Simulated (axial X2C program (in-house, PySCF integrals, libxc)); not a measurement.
**BrCl: bond curves with and without spin–orbit coupling**

Aim: find the lowest determinant of BrCl, scan the bond at several levels and fit the constants, once spin-free and once with spin–orbit coupling.

Method: all-electron X2C, Br dyall-cv4z, Cl dyall-av4z; program: an in-house X2C program for linear molecules on PySCF integrals.

All values are calculated.

**What was measured.**

From Huber and Herzberg, Constants of Diatomic Molecules, 1979, for the gas: bond length Re 2.13606 Å; harmonic wavenumber ωe 444.276 cm⁻¹.

The results are compared with them further down.

## Step 1: Set-up

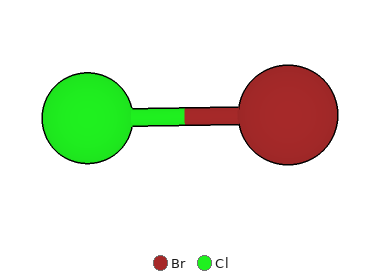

The two atoms at 2.130 Å (bromine red, chlorine green).

File task.json:

```json
{"zs": [35, 17], "q": 0, "bas": ["dyall-cv4z", "dyall-av4z"], "levels": ["PBE0", "HF", "LDA", "M06", "PBE"], "cc": true, "r0": 2.13, "thr": -2.0, "nmax": 180}
```

Keys: zs atomic numbers; q charge; bas basis sets; levels methods (HF also brings MP2); cc coupled cluster on or off; r0 starting distance in Å; thr threshold in hartree for freezing inner shells (an s shell follows its p shell); nmax most natural virtual spinors.

Started as:

```bash
> python so2c.py task.json out
```

Spin-free means the one-electron spin-free X2C Hamiltonian; two-component (2c) means X2C with spin–orbit coupling and atomic mean-field two-electron Coulomb and Gaunt terms. Basis: Br dyall-cv4z contracted to [10s10p7d5f3g], Cl dyall-av4z contracted to [10s9p4d3f2g]; Gaussian nuclei, density fitting. Masses: Br 78.918 u, Cl 34.969 u.

Notation: σ, π±, δ± give the projection m of an orbital's angular momentum (0, ±1, ±2), α and β its spin, Λ and M_S the sums; ω is the projection of a spinor's total angular momentum and Ω the sum. Logs are in hartree.

The results follow Hamiltonian by Hamiltonian and level by level.

## Step 2: State search with PBE0

Determinants are compared with PBE0 at 2.130 Å.

Spin-free determinants:

```json
{"ΔE (eV)": "0.00", "state": "M_S = 0, Λ = 0", "open shells": "closed shell"}
{"ΔE (eV)": "2.51", "state": "M_S = 1, Λ = 1", "open shells": "beyond closed shells: σα, π+α, π+β, π-α"}
{"ΔE (eV)": "2.76", "state": "M_S = 0, Λ = 1", "open shells": "beyond closed shells: σβ, π+α, π+β, π-α"}
{"ΔE (eV)": "5.94", "state": "M_S = 1, Λ = 0", "open shells": "beyond closed shells: π+α, π-α"}
{"ΔE (eV)": "6.64", "state": "M_S = 0, Λ = 2", "open shells": "beyond closed shells: π+α, π+β"}
{"ΔE (eV)": "6.64", "state": "M_S = 0, Λ = 0", "open shells": "beyond closed shells: π+β, π-α"}
```

Two-component determinants:

| ΔE (eV) | state | open shells |
| --- | --- | --- |
| 0.00 | Ω = 0 | closed shell |
| 2.40 | Ω = 2 | excess of +ω over −ω: ω = 1/2, ω = 3/2 |
| 2.65 | Ω = 1 | excess of +ω over −ω: ω = -1/2, ω = 3/2 |
| 2.89 | Ω = 1 | excess of +ω over −ω: 2 × ω = 1/2 |
| 6.42 | Ω = 0 | closed shell |

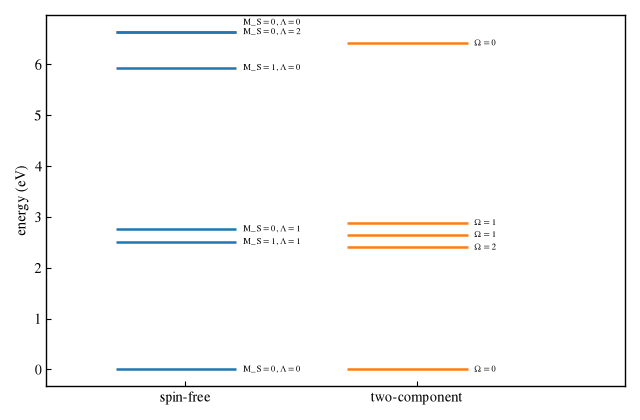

The determinants found, each set from its own lowest.

## Step 3: PBE0, spin-free

State followed: M_S = 0, Λ = 0 (closed shell). The scan is laid around 2.142 Å, a first estimate of the minimum, and this SCF restarts from the orbitals of the search.

Output at 2.142 Å:

```text
spin-free X2C-1e  PBE0
basis functions 233  fitting functions 1021  grid points 5078
iter        total energy     max residual
   1      -3066.142575593     2.55e+00
   2      -3067.533548179     1.38e-02
   3      -3067.533766073     1.16e-02
   4      -3067.536305002     7.61e-04
   5      -3067.536317497     4.52e-04
   6      -3067.536321187     2.16e-04
   7      -3067.536322798     3.51e-05
   8      -3067.536322816     5.77e-06
   9      -3067.536322817     9.88e-07
converged
one-electron -4553.14517118  Coulomb 1459.51745335  exact exchange -29.69431949  xc functional -91.20795520  nuclear repulsion 146.99366970
```

Along the bond, energies from the lowest point:

```tsv
R (Å)	E (eV)	μ (D)	HOMO (eV)	LUMO (eV)	iterations
1.863	1.0467	-0.22	-7.71	-1.23	11
1.949	0.4211	-0.32	-7.94	-1.95	11
2.014	0.1597	-0.40	-8.09	-2.47	10
2.078	0.0300	-0.47	-8.24	-2.98	10
2.142	0.0000	-0.53	-8.37	-3.45	9
2.217	0.0581	-0.60	-8.51	-3.96	10
2.292	0.1879	-0.66	-8.64	-4.43	10
2.388	0.4243	-0.74	-8.78	-4.97	10
2.506	0.7733	-0.82	-8.93	-5.53	10
2.678	1.3211	-0.92	-9.10	-6.19	11
2.913	2.0396	-1.04	-9.27	-6.86	12
3.213	2.7958	-1.15	-9.40	-7.44	12
```

Dipoles are positive if Cl is the positive end.

Outer orbitals at the reference distance:

```csv
symmetry,occupied,ε (eV),atomic character
σα,yes,-25.29,"50% Cl s, 32% Br s, 5% Cl p"
σα,yes,-21.47,"44% Br s, 37% Cl s, 7% Cl p"
σα,yes,-12.62,"49% Cl p, 40% Br p, 4% Cl s"
π+α,yes,-10.94,"61% Cl p, 35% Br p"
π-α,yes,-10.94,"61% Cl p, 35% Br p"
π+α,yes,-8.37,"54% Br p, 36% Cl p, 4% Cl d"
π-α,yes,-8.37,"54% Br p, 36% Cl p, 4% Cl d"
σα,no,-3.45,"39% Br p, 32% Cl p, 10% Br d"
σα,no,0.44,"82% Cl s, 5% Br s, 4% Cl d"
σα,no,1.25,"88% Cl p, 6% Cl s, 2% Br p"
π+α,no,1.35,"92% Cl p, 6% Br p"
```

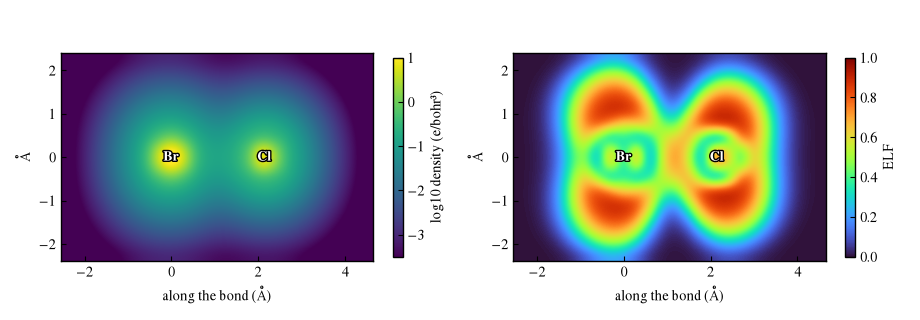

PBE0 fields in a plane through the axis, from a grid of 0.3 Å; Br lies at z = 0 and Cl at z = 2.142 Å; the ELF is damped to zero where the density is low.

Re = 2.133 Å, ωe = 459 cm⁻¹, ωexe = 1.46 cm⁻¹, Be = 0.153 cm⁻¹, De = 2.42 eV, μ = -0.52 D.

## Step 4: HF, spin-free

Output at 2.142 Å:

```text
spin-free X2C-1e  HF
basis functions 233  fitting functions 1021  grid points 5078
iter        total energy     max residual
   1      -3065.411326091     3.16e-01
   2      -3065.434025770     4.87e-03
   3      -3065.434547735     1.77e-03
   4      -3065.434602115     7.43e-04
   5      -3065.434612795     2.18e-04
   6      -3065.434613731     4.01e-05
   7      -3065.434613781     9.93e-06
   8      -3065.434613786     2.27e-06
   9      -3065.434613787     9.95e-07
converged
one-electron -4552.82487822  Coulomb 1459.26668667  exact exchange -118.87009193  xc functional 0.00000000  nuclear repulsion 146.99366970
```

Re = 2.124 Å, ωe = 486 cm⁻¹, ωexe = 1.32 cm⁻¹, Be = 0.1542 cm⁻¹, De = 0.736 eV, μ = -0.56 D.

## Step 5: LDA, spin-free

The SCF at the reference distance of 2.142 Å:

```text
spin-free X2C-1e  LDA
basis functions 233  fitting functions 1021  grid points 5078
iter        total energy     max residual
   1      -3062.770975098     2.12e-01
   2      -3062.784436308     7.11e-03
   3      -3062.784145474     8.34e-03
   4      -3062.784681157     2.66e-03
   5      -3062.784885229     8.11e-04
   6      -3062.784904797     7.10e-05
   7      -3062.784904956     2.33e-05
   8      -3062.784904972     7.40e-06
   9      -3062.784904973     8.06e-07
converged
one-electron -4552.52572476  Coulomb 1458.78926348  exact exchange 0.00000000  xc functional -116.04211339  nuclear repulsion 146.99366970
```

Re = 2.132 Å, ωe = 450 cm⁻¹, ωexe = 1.49 cm⁻¹, Be = 0.153 cm⁻¹, De = 3.32 eV, μ = -0.49 D.

## Step 6: M06, spin-free

The SCF at the reference distance of 2.142 Å:

```text
spin-free X2C-1e  M06
basis functions 233  fitting functions 1021  grid points 5078
iter        total energy     max residual
   1      -3067.951303980     1.14e-01
   2      -3067.954620981     2.84e-03
   3      -3067.954348092     4.04e-03
   4      -3067.954898165     3.72e-04
   5      -3067.954903716     1.69e-04
   6      -3067.954904553     3.12e-05
   7      -3067.954904586     1.82e-05
   8      -3067.954904589     2.24e-06
   9      -3067.954904589     1.14e-06
converged
one-electron -4553.19739916  Coulomb 1459.58806640  exact exchange -32.07557420  xc functional -89.26366733  nuclear repulsion 146.99366970
```

Re = 2.139 Å, ωe = 455 cm⁻¹, ωexe = 1.52 cm⁻¹, Be = 0.152 cm⁻¹, De = 2.40 eV, μ = -0.66 D.

## Step 7: PBE, spin-free

The SCF at the reference distance of 2.142 Å:

```text
spin-free X2C-1e  PBE
basis functions 233  fitting functions 1021  grid points 5078
iter        total energy     max residual
   1      -3067.453860044     1.06e-01
   2      -3067.457047912     3.18e-03
   3      -3067.457023556     4.81e-03
   4      -3067.457126125     4.22e-04
   5      -3067.457121156     5.80e-04
   6      -3067.457131697     3.18e-05
   7      -3067.457131708     9.78e-06
   8      -3067.457131710     2.11e-06
   9      -3067.457131710     1.61e-07
converged
one-electron -4552.85769564  Coulomb 1459.19847066  exact exchange 0.00000000  xc functional -120.79157643  nuclear repulsion 146.99366970
```

Re = 2.161 Å, ωe = 429 cm⁻¹, ωexe = 1.52 cm⁻¹, Be = 0.1489 cm⁻¹, De = 2.66 eV, μ = -0.52 D.

## Step 8: MP2 and beyond, spin-free

Correlated methods: 14 electrons correlated (frozen shells, counted by type: Br 3 s, 2 p, 1 d; Cl 2 s, 1 p), 348 virtual spinors in MP2, 180 natural virtuals in coupled cluster.

Output of the correlated part at 2.142 Å:

```text
correlated 14  virtual 348  natural virtual 180  E(MP2) -0.393217556  MP2 remainder -0.005669994
iter   CCSD correlation   residual
   1     -0.406136567   1.05e-01
   2     -0.415005840   3.48e-02
   3     -0.416016266   1.06e-02
   4     -0.416011419   3.27e-03
   5     -0.416022833   9.09e-04
   6     -0.416019433   3.39e-04
   7     -0.416020173   9.99e-05
   8     -0.416021144   2.92e-05
   9     -0.416020696   9.13e-06
  10     -0.416020627   2.36e-06
  11     -0.416020579   7.36e-07
  12     -0.416020577   2.46e-07
(T) -0.019343169  T1 0.0116  D1 0.0192  max T2 0.107
```

T1 in the output is the amplitude norm over the root of the electron number; divide by √2 for the Lee–Taylor value.

MP2: Re = 2.131 Å, ωe = 464 cm⁻¹, Be = 0.1532 cm⁻¹, De = 2.49 eV.

CCSD: Re = 2.142 Å, ωe = 454 cm⁻¹, ωexe = 1.59 cm⁻¹, Be = 0.1517 cm⁻¹, De = 2.15 eV. T1 at Re = 0.008 (Lee–Taylor, the printed value over √2).

CCSD(T): Re = 2.150 Å, ωe = 441 cm⁻¹, ωexe = 1.76 cm⁻¹, Be = 0.1505 cm⁻¹, De = 2.33 eV. T1 at Re = 0.008 (Lee–Taylor, the printed value over √2).

## Step 9: The spin-free curves together

Energy (eV) of the followed determinant, spin-free, from each level's lowest point:

```tsv
R (Å)	PBE0	HF	MP2	CCSD	CCSD(T)	LDA	M06	PBE
1.863	1.047	1.069	1.057	n/a	n/a	1.008	1.088	1.177
1.949	0.421	0.418	0.422	0.463	0.485	0.404	0.448	0.514
2.014	0.160	0.150	0.158	0.185	0.201	0.153	0.177	0.223
2.078	0.030	0.021	0.028	0.042	0.050	0.028	0.038	0.062
2.142	0.000	0.000	0.000	0.000	0.000	0.000	0.000	0.000
2.217	0.058	0.076	0.061	0.046	0.035	0.056	0.049	0.020
2.292	0.188	0.231	0.195	0.165	0.140	0.181	0.171	0.112
2.388	0.424	0.508	0.435	0.387	0.341	0.408	0.398	0.300
2.506	0.773	0.917	0.787	n/a	n/a	0.741	0.733	0.591
2.678	1.321	1.567	1.330	n/a	n/a	1.262	1.254	1.058
2.913	2.040	2.444	2.019	n/a	n/a	1.939	1.920	1.673
3.213	2.796	3.413	2.683	n/a	n/a	2.641	2.611	2.315
```

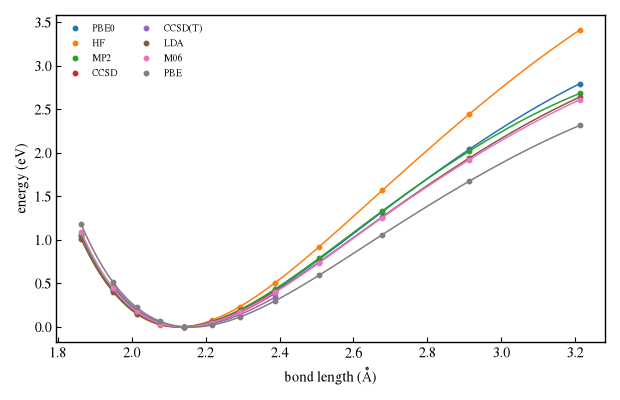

Curves of the followed state, spin-free, each from its own lowest point.

(Part 1 of 2 ends here.)

Time and hardware: 16 timed runs behind this (inputs of 2 atoms) took 1.7 s to 5.3 min of wall time each (median 6.7 s), on 2 threads of Intel Xeon Platinum 8488C (Sapphire Rapids). The hosts were shared, so the times are rough.
